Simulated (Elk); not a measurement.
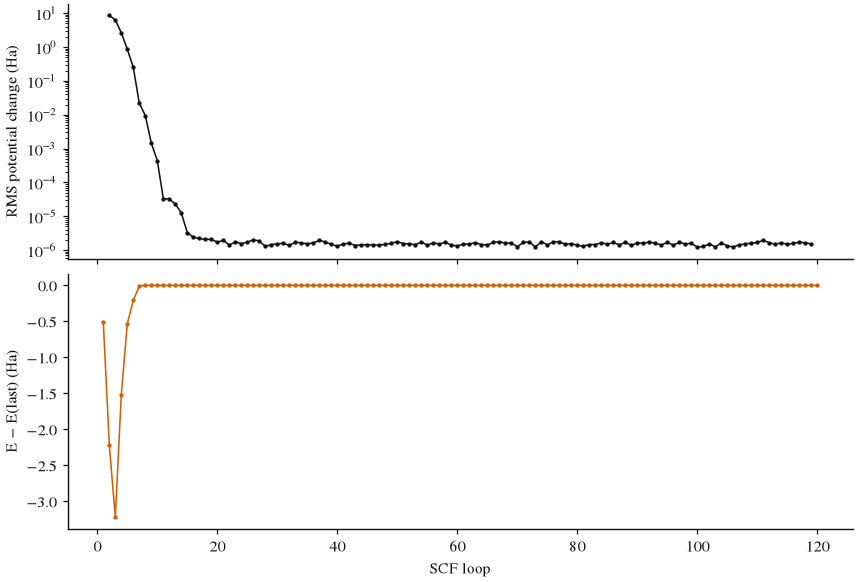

The plot shows the SCF loops of a calculation: RMS potential change, total energy less its last value. The target for the potential change is 10⁻⁶ Ha, and the program also tests an averaged energy change.

Program: Elk.

```
tasks
  0
  110
  115

xctype
  20

rgkmax
  8.0

gmaxvr
  16.0

lmaxapw
  10

lmaxo
  7

lmaxi
  3

nrmtscf
  2.0

nempty
  8

epspot
  1e-06

epsengy
  1e-05

maxscl
  120

hmaxvr
  6.0

lradstp
  4

swidth
  0.001

solscf
  1000

tforce
  .true.

sppath
  './'

avec
  0.00000000000 5.48020576141 5.48020576141
  5.48020576141 0.00000000000 5.48020576141
  5.48020576141 5.48020576141 0.00000000000

atoms
  2
  'Sn.in'
  1
  0.500000000000 0.500000000000 0.500000000000   0.000 0.000 0.000
  'S.in'
  1
  0.000000000000 0.000000000000 0.000000000000   0.000 0.000 0.000

ngridk
  7 7 7
```

Run as:
```bash
OMP_NUM_THREADS=1 elk
```

Q: How did this run end?

A: The run gave up at step 120 without converging. The potential change stalls around 2 × 10⁻⁶ from about step 16 on.

Cost: the Elk run behind this (2 atoms in its input) lasted 2.5 min of wall time on one thread (processor not recorded).
